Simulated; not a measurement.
# Monolayer 1H-WTe₂ as photoemission might map it

A single sheet of 1H-WTe₂, cut from the crystal (space group P6₃/mmc), with relaxed atoms (a = 3.452 Å in the plane). On the left, the states along lines of the zone; on the right, cuts at fixed wave vector, each scaled to its own maximum. Computed with PBEsol (a plane-wave cutoff of 420 eV and 12 × 12 × 1 k-points). Zero is the highest filled state on the path.

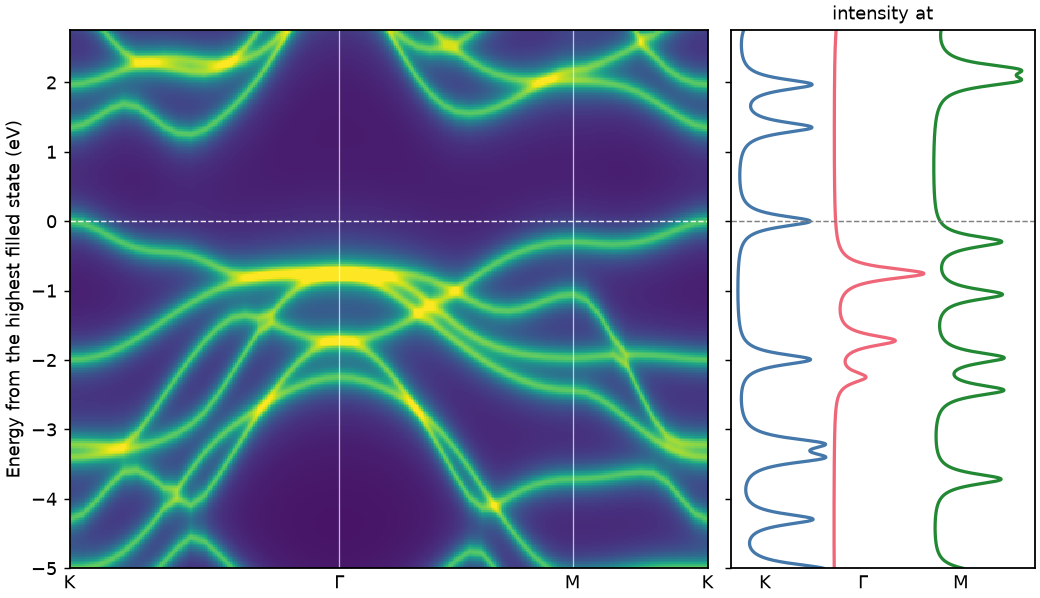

The highest filled state on the path lies at K, the lowest empty one between K and Γ, about 45 % of the way from K: an indirect gap of 1.25 eV, with 1.35 eV for the smallest vertical step, at K. The two differ so little that spin–orbit coupling, another lattice constant or another functional could make the gap direct. The curve at K has its uppermost filled peaks at 0.00, −1.99 and −3.21 eV.

For this picture levels are drawn 200 meV wide (full width at half height), and joined by number between the computed points, so a crossing can look like a narrow gap; bright means much weight. Intensities here are pure spectral weight; light polarisation and matrix elements would change them. Photoemission itself sees only the part below zero. The stable form of such sheets is the distorted 1T′ one, which has next to no gap. Gaps from this functional are too small as a rule. Spin–orbit coupling is left out; a second run with it takes the gap on the mesh from 1.32 to 0.99 eV.

Cost of the run (SCF, states at listed k-points, fields at the nuclei and DOS, PBEsol, Te2W, 3 atoms, k-mesh 12×12×1, cutoff 420 eV): 10 s of wall time on 4 threads of Arm Neoverse V1, shared host.
